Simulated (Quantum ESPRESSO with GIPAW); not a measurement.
# ¹⁹F powder pattern of Rb₂KGaF₆ at rest

Rb₂KGaF₆ in the cubic space group Fm3̄m. Shieldings were computed by the GIPAW method with PBEsol in Quantum ESPRESSO, after the atoms had been relaxed in the given cell. Shifts (zero: CFCl₃) follow from the shieldings by a line fitted to 14 measured values of other solids, which scatter about it by 7.1 ppm. The plot shows what the F site would give in a powder that doesn't spin, from the shielding tensor alone; couplings to other nuclei are left out, and 1.4 ppm of broadening is added. The tensor is scaled by the slope of the line, as the shift is.

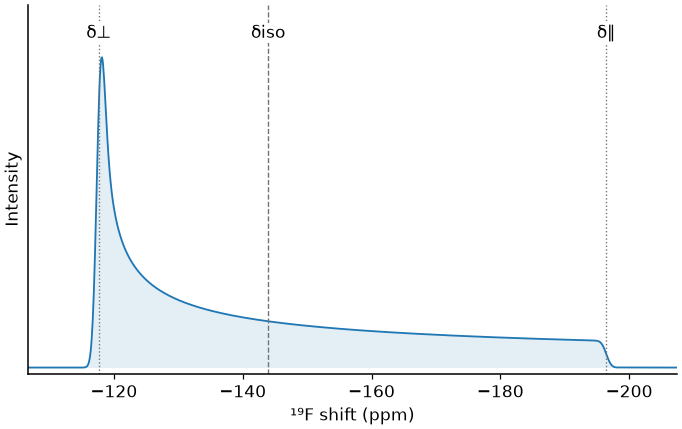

Each F atom has one Ga, one K and four Rb at 1.91 to 3.11 Å. Two of the three principal shifts coincide, so the pattern has one high edge at δ⊥ = −117.7 ppm, where the field lies across the unique axis, and runs out at δ∥ = −196.5 ppm, where it lies along it. Far more crystallites have the axis across the field than along it, which is why the edge at δ⊥ is the high one. The span is 78.8 ppm and the skew 1.00; the mean of the three, −143.9 ppm, is where the line stands under fast magic-angle spinning. The most shielded direction (δ₃₃) points along the short bond to Ga. The run says nothing on whether this crystal structure is the stable one.

Measured cost of this study's runs, whether or not they are used above (PBEsol, KRb2GaF6, 10 atoms, k-mesh 3×3×3, cutoff 70 Ry), all on 4 MPI ranks of Arm Neoverse V1, shared host:

| program | run | wall time |
| --- | --- | --- |
| Quantum ESPRESSO's pw.x | SCF | 58 s |
| Quantum ESPRESSO's gipaw.x | NMR shieldings | 5.1 min |

Each time is that of one step. Some steps read the files of earlier runs, which need not all be listed here.

[This study's Quantum ESPRESSO runs used a patched development version (8.0dev).]
